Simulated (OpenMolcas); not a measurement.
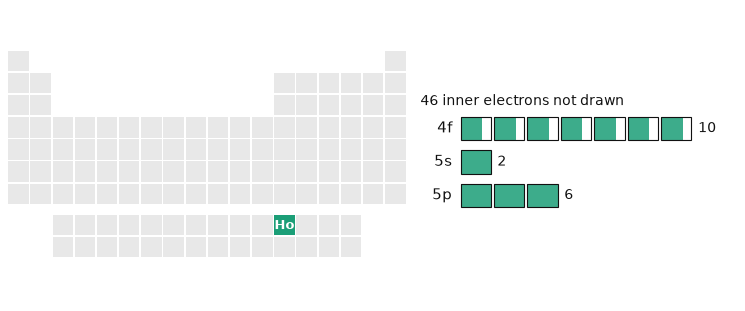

Left, the place of holmium in the periodic table; right, the outer shells of the leading configuration of the lowest level: a box for each of the 2l + 1 orbitals, shaded by the share of the shell that is filled, with the electron count at the right.

## Run report: Ho³⁺, multiconfigurational calculation (part 1 of 2)

Ho³⁺, among 12 point charges of −0.5 e at 2.73 Å, cuboctahedron (Oh), whose field is part of the energies. Computed at this level: state-averaged CASSCF, active space 10 electrons in the shell 4f, basis ANO-RCC-VDZP, DKH2 scalar Hamiltonian, spin-orbit coupling by RASSI with atomic mean-field integrals (OpenMolcas).

Input file:
```
&GATEWAY
Coord
1

Ho 0.0 0.0 0.0
Basis=ANO-RCC-VDZP
Group=XYZ
NoMove
AngMom=0.0 0.0 0.0
AMFI
XField
6 Angstrom 0
1.930402 1.930402 0.000000 -0.500000
1.930402 -1.930402 0.000000 -0.500000
0.000000 1.930402 1.930402 -0.500000
0.000000 1.930402 -1.930402 -0.500000
1.930402 0.000000 1.930402 -0.500000
1.930402 0.000000 -1.930402 -0.500000
&SEWARD
&RASSCF
FileOrb=start.orb
Symmetry=1
Spin=5
nActEl=10 0 0
Inactive=15 12
Ras2=0 7
CIRoot=35 35 1
SDav=35
CIMx=300
Iter=120 100
PrWF=0.3
OrbListing=Nothing
MaxOrb=0
>>> COPY $Project.JobIph JOB001
&RASSCF
FileOrb=start.orb
Symmetry=1
Spin=3
nActEl=10 0 0
Inactive=15 12
Ras2=0 7
CIRoot=162 162 1
SDav=210
CIMx=300
Iter=120 100
PrWF=0.3
OrbListing=Nothing
MaxOrb=0
CIOnly
>>> COPY $Project.JobIph JOB002
&RASSCF
FileOrb=start.orb
Symmetry=1
Spin=1
nActEl=10 0 0
Inactive=15 12
Ras2=0 7
CIRoot=162 162 1
SDav=196
CIMx=300
Iter=120 100
PrWF=0.3
OrbListing=Nothing
MaxOrb=0
CIOnly
>>> COPY $Project.JobIph JOB003
&RASSI
NrOfJobIphs=3 30 106 31
1 2 3 4 5 6 7 8 9 10 11 12 13 14 15 16 17 18 19 20 21 22 23 24 25 26 27
28 29 30
1 2 3 4 5 6 7 8 9 10 11 12 13 14 15 16 17 18 19 20 21 22 23 24 25 26 27
28 29 30 31 32 33 34 35 36 37 38 39 40 41 42 43 44 45 46 47 48 49 50 51
52 53 54 55 56 57 58 59 60 61 62 63 64 65 66 67 68 69 70 71 72 73 74 75
76 77 78 79 80 81 82 83 84 85 86 87 88 89 90 91 92 93 94 95 96 97 98 99
100 101 102 103 104 105 106
1 2 3 4 5 6 7 8 9 10 11 12 13 14 15 16 17 18 19 20 21 22 23 24 25 26 27
28 29 30 31
IphNames
JOB001
JOB002
JOB003
EJob
SpinOrbit
DIPRint=1.0
SOCoupling=1000.0
Subsets=2
Property=9
'ANGMOM' 1 'ANGMOM' 2 'ANGMOM' 3 'MLTPL  1' 1 'MLTPL  1' 2 'MLTPL  1' 3
'AMFI' 1 'AMFI' 2 'AMFI' 3
SOProperty=3
'ANGMOM' 1 'ANGMOM' 2 'ANGMOM' 3
```

The file start.orb holds starting orbitals from an earlier step. A driver script formed the levels outside the program, from RASSI's spin-orbit matrix and the active-space energies, averaged over the components of each term or state.

Hardware: 1 thread of Arm Neoverse V1, 24 GiB of memory available, shared host.

Run as:
```bash
OMP_NUM_THREADS=1 MOLCAS_MEM=2252 MOLCAS_PROJECT=a pymolcas a.inp > a.log  # once for each step of the input, in one work folder
```

Output (extracts):
```
--- SEWARD ---
Basis set label: HO.ANO-RCC...7S6P4D2F1G.

      Electronic valence basis set:
      ------------------
      Associated Effective Charge  67.000000 au
      Associated Actual Charge     67.000000 au
      Nuclear Model: Point charge

      Shell  nPrim  nBasis  Cartesian Spherical Contaminant
         s      25       7        X
         p      22       6        X
         d      15       4                 X
         f      11       2                 X
         g       4       1                 X
                  Relativistic Douglas-Kroll-Hess integrals:
                    - DKH order of Hamiltonian: 2
                    - DKH order of Properties : 0
                  Atomic mean-field integrals
--- RASSCF ---
Wave function specifications:
      -----------------------------

      Number of closed shell electrons          54
      Number of electrons in active shells      10
      Max number of holes in RAS1 space          0
      Max nr of electrons in RAS3 space          0
      Number of inactive orbitals               27
      Number of active orbitals                  7
      Number of secondary orbitals              34
      Spin quantum number                      2.0
      State symmetry                             1
Orbital specifications:
      -----------------------

      Symmetry species                           1   2
                                                ag  au
      Frozen orbitals                            0   0
      Inactive orbitals                         15  12
      Active orbitals                            0   7
      RAS1 orbitals                              0   0
      RAS2 orbitals                              0   7
      RAS3 orbitals                              0   0
      Secondary orbitals                        21  13
      Deleted orbitals                           0   0
      Number of basis functions                 36  32
      Number of CSFs                            35
      Number of root(s) required                35
      Iter CI   SX   CI       RASSCF       Energy    max ROT     max BLB   max BLB  Level Ln srch  Step   QN
          iter iter root      energy       change     param      element    value   shift minimum  type update
 Nr of preliminary CI iterations:   1
      Total energies have been shifted. Add               -12000.00 au
        1   1    7    0  -606.82811871    0.00E+00  -6.69E-02   18  31 2  3.15E-01*  0.00   0.00    SX    NO
        2   1    8    0  -606.87025604   -4.21E-02* -7.22E-02   16  29 2 -3.02E-01*  0.00   0.00    SX    NO
        3   1    7    0  -606.86026530    9.99E-03*  7.08E-02   18  31 2  3.28E-01*  0.00   0.00    SX    NO
        4   1    8    0  -606.87034237   -1.01E-02*  7.13E-02   16  29 2 -2.98E-01*  0.00   0.00    SX    NO
        5   1    7    0  -606.85922244    1.11E-02*  2.22E-02   16  29 2  3.30E-01*  0.00   0.49    LS   YES
        6   1    7    0  -606.95464606   -9.54E-02*  2.55E-02   16  29 2  1.27E-01*  0.00   1.64    SX   YES
        7   1    7    0  -606.96115167   -6.51E-03*  2.08E-02   16  29 2 -9.68E-02*  0.00   0.56    SX   YES
        8   1    7    0  -606.96357528   -2.42E-03*  1.84E-02   16  29 2  8.64E-02*  0.00   0.53    SX   YES
        9   1    7    0  -606.96532583   -1.75E-03*  1.66E-02   16  29 2 -7.50E-02*  0.00   0.53    SX   YES
       10   1    7    0  -606.96616494   -8.39E-04*  1.54E-02   16  29 2  7.07E-02*  0.00   0.52    SX   YES
        ...
       26   1    7    0  -606.96907491    6.51E-06*  7.61E-03   16  29 2  4.73E-02*  0.00   0.50    SX   YES
       27   1    7    0  -606.97103936   -1.96E-03*  2.24E-03   16  29 2 -1.96E-02*  0.00   0.70    QN   YES
       28   1    4    0  -606.97145547   -4.16E-04*  1.11E-05   11  24 2  7.28E-05   0.00   1.00    QN   YES
       29   1    3    0  -606.97145548   -4.65E-09  -1.39E-06   10  23 2  7.01E-06   0.00   1.12    QN   YES
      Convergence after 29 iterations
       30   1    3    0  -606.97145548   -4.91E-11  -1.39E-06   14  27 2  1.60E-07   0.00   1.12    QN   YES
      Natural orbitals and occupation numbers for root  1
      sym 2:   1.157426   1.747170   1.839601   1.822700   1.228064   1.035534   1.169504
      Natural orbitals and occupation numbers for root  2
      sym 2:   1.297348   1.834722   1.059211   1.150943   1.710140   1.196973   1.750663
      Natural orbitals and occupation numbers for root  3
      sym 2:   1.748263   1.048080   1.847599   1.149706   1.703381   1.207196   1.295775
::    RASSCF root number  1 Total energy: -12607.05251088
::    RASSCF root number  2 Total energy: -12607.05251088
::    RASSCF root number  3 Total energy: -12607.05251088
::    RASSCF root number  4 Total energy: -12607.05246902
::    RASSCF root number  5 Total energy: -12607.05246256
::    RASSCF root number  6 Total energy: -12607.05246256
::    RASSCF root number  7 Total energy: -12607.05246256
::    RASSCF root number  8 Total energy: -12607.05241809
::    RASSCF root number  9 Total energy: -12607.05241809
::    RASSCF root number 10 Total energy: -12607.05236173
::    RASSCF root number 11 Total energy: -12607.05236173
::    RASSCF root number 12 Total energy: -12607.05236173
::    RASSCF root number 13 Total energy: -12607.05230580
::    RASSCF root number 14 Total energy: -12606.97149305
::    RASSCF root number 15 Total energy: -12606.97149037
::    RASSCF root number 16 Total energy: -12606.97149037
::    RASSCF root number 17 Total energy: -12606.97149037
::    RASSCF root number 18 Total energy: -12606.97145565
::    RASSCF root number 19 Total energy: -12606.97140819
::    RASSCF root number 20 Total energy: -12606.97140819
::    RASSCF root number 21 Total energy: -12606.97140819
::    RASSCF root number 22 Total energy: -12606.92535398
::    RASSCF root number 23 Total energy: -12606.92523332
::    RASSCF root number 24 Total energy: -12606.92523332
::    RASSCF root number 25 Total energy: -12606.92523332
::    RASSCF root number 26 Total energy: -12606.92514700
::    RASSCF root number 27 Total energy: -12606.92514700
::    RASSCF root number 28 Total energy: -12606.92509991
::    RASSCF root number 29 Total energy: -12606.92509991
::    RASSCF root number 30 Total energy: -12606.92509991
--- RASSCF ---
Wave function specifications:
      -----------------------------

      Number of closed shell electrons          54
      Number of electrons in active shells      10
      Max number of holes in RAS1 space          0
      Max nr of electrons in RAS3 space          0
      Number of inactive orbitals               27
      Number of active orbitals                  7
      Number of secondary orbitals              34
      Spin quantum number                      1.0
      State symmetry                             1
Orbital specifications:
      -----------------------

      Symmetry species                           1   2
                                                ag  au
      Frozen orbitals                            0   0
      Inactive orbitals                         15  12
      Active orbitals                            0   7
      RAS1 orbitals                              0   0
      RAS2 orbitals                              0   7
      RAS3 orbitals                              0   0
      Secondary orbitals                        21  13
      Deleted orbitals                           0   0
      Number of basis functions                 36  32
      Number of CSFs                           210
      Number of root(s) required               162
      Iter CI   SX   CI       RASSCF       Energy    max ROT     max BLB   max BLB  Level Ln srch  Step   QN
          iter iter root      energy       change     param      element    value   shift minimum  type update
 Nr of preliminary CI iterations:   1
        1   1    0    0-12606.86141998    0.00E+00   0.00E+00   18  31 2 -8.73E-03*  0.00   0.00    SX    NO
      Natural orbitals and occupation numbers for root  1
      sym 2:   1.401432   1.443775   1.464378   1.443775   1.443775   1.401432   1.401432
      Natural orbitals and occupation numbers for root  2
      sym 2:   1.409732   1.405055   1.470858   1.435717   1.454222   1.417955   1.406462
      Natural orbitals and occupation numbers for root  3
      sym 2:   1.464385   1.463163   1.408524   1.434080   1.405802   1.402088   1.421957
::    RASSCF root number  1 Total energy: -12606.95599626
::    RASSCF root number  2 Total energy: -12606.95599117
::    RASSCF root number  3 Total energy: -12606.95599117
::    RASSCF root number  4 Total energy: -12606.95599117
::    RASSCF root number  5 Total energy: -12606.95598785
::    RASSCF root number  6 Total energy: -12606.95598785
::    RASSCF root number  7 Total energy: -12606.95598785
::    RASSCF root number  8 Total energy: -12606.95598326
::    RASSCF root number  9 Total energy: -12606.95598326
::    RASSCF root number 10 Total energy: -12606.95597654
::    RASSCF root number 11 Total energy: -12606.95597654
::    RASSCF root number 12 Total energy: -12606.95597654
::    RASSCF root number 13 Total energy: -12606.95596693
::    RASSCF root number 14 Total energy: -12606.95596693
::    RASSCF root number 15 Total energy: -12606.95596693
::    RASSCF root number 16 Total energy: -12606.92912507
::    RASSCF root number 17 Total energy: -12606.92912507
::    RASSCF root number 18 Total energy: -12606.92912507
::    RASSCF root number 19 Total energy: -12606.92912259
::    RASSCF root number 20 Total energy: -12606.92912259
::    RASSCF root number 21 Total energy: -12606.92905856
::    RASSCF root number 22 Total energy: -12606.92905856
::    RASSCF root number 23 Total energy: -12606.92905856
::    RASSCF root number 24 Total energy: -12606.92904567
::    RASSCF root number 25 Total energy: -12606.92904567
::    RASSCF root number 26 Total energy: -12606.92904567
::    RASSCF root number 27 Total energy: -12606.91891726
::    RASSCF root number 28 Total energy: -12606.91889941
::    RASSCF root number 29 Total energy: -12606.91889941
::    RASSCF root number 30 Total energy: -12606.91889941
--- RASSCF ---
Wave function specifications:
      -----------------------------

      Number of closed shell electrons          54
      Number of electrons in active shells      10
      Max number of holes in RAS1 space          0
      Max nr of electrons in RAS3 space          0
      Number of inactive orbitals               27
      Number of active orbitals                  7
      Number of secondary orbitals              34
      Spin quantum number                      0.0
      State symmetry                             1
Orbital specifications:
      -----------------------

      Symmetry species                           1   2
                                                ag  au
      Frozen orbitals                            0   0
      Inactive orbitals                         15  12
      Active orbitals                            0   7
      RAS1 orbitals                              0   0
      RAS2 orbitals                              0   7
      RAS3 orbitals                              0   0
      Secondary orbitals                        21  13
      Deleted orbitals                           0   0
      Number of basis functions                 36  32
      Number of CSFs                           196
      Number of root(s) required               162
      Iter CI   SX   CI       RASSCF       Energy    max ROT     max BLB   max BLB  Level Ln srch  Step   QN
          iter iter root      energy       change     param      element    value   shift minimum  type update
 Nr of preliminary CI iterations:   1
        1   1    0    0-12606.77981233    0.00E+00   0.00E+00   18  31 2 -1.50E-02*  0.00   0.00    SX    NO
      Natural orbitals and occupation numbers for root  1
      sym 2:   1.133162   1.632326   1.703583   1.672719   1.348985   1.246489   1.262736
      Natural orbitals and occupation numbers for root  2
      sym 2:   1.181586   1.753525   1.703583   1.470544   1.430073   1.165417   1.295272
      Natural orbitals and occupation numbers for root  3
      sym 2:   1.173552   1.799338   1.700729   1.414232   1.428722   1.175051   1.308374
::    RASSCF root number  1 Total energy: -12606.89706185
::    RASSCF root number  2 Total energy: -12606.89706185
::    RASSCF root number  3 Total energy: -12606.89705842
::    RASSCF root number  4 Total energy: -12606.89705842
::    RASSCF root number  5 Total energy: -12606.89705842
::    RASSCF root number  6 Total energy: -12606.89701030
::    RASSCF root number  7 Total energy: -12606.89700942
::    RASSCF root number  8 Total energy: -12606.89700942
::    RASSCF root number  9 Total energy: -12606.89700942
::    RASSCF root number 10 Total energy: -12606.89699166
::    RASSCF root number 11 Total energy: -12606.89699166
::    RASSCF root number 12 Total energy: -12606.89699166
::    RASSCF root number 13 Total energy: -12606.89697678
::    RASSCF root number 14 Total energy: -12606.89697678
::    RASSCF root number 15 Total energy: -12606.89694913
::    RASSCF root number 16 Total energy: -12606.89694913
::    RASSCF root number 17 Total energy: -12606.89694913
::    RASSCF root number 18 Total energy: -12606.87946156
::    RASSCF root number 19 Total energy: -12606.87946156
::    RASSCF root number 20 Total energy: -12606.87938141
::    RASSCF root number 21 Total energy: -12606.87938141
::    RASSCF root number 22 Total energy: -12606.87938141
::    RASSCF root number 23 Total energy: -12606.86595438
::    RASSCF root number 24 Total energy: -12606.86595438
::    RASSCF root number 25 Total energy: -12606.86595438
::    RASSCF root number 26 Total energy: -12606.86587997
::    RASSCF root number 27 Total energy: -12606.86587997
::    RASSCF root number 28 Total energy: -12606.86582594
::    RASSCF root number 29 Total energy: -12606.86582594
::    RASSCF root number 30 Total energy: -12606.86582594
```

(Continued in part 2.) Outcome of the run: converged.

Time and hardware: the OpenMolcas run behind this needed 72 s of wall time on one thread of Arm Neoverse V1. The machine was shared with other jobs.
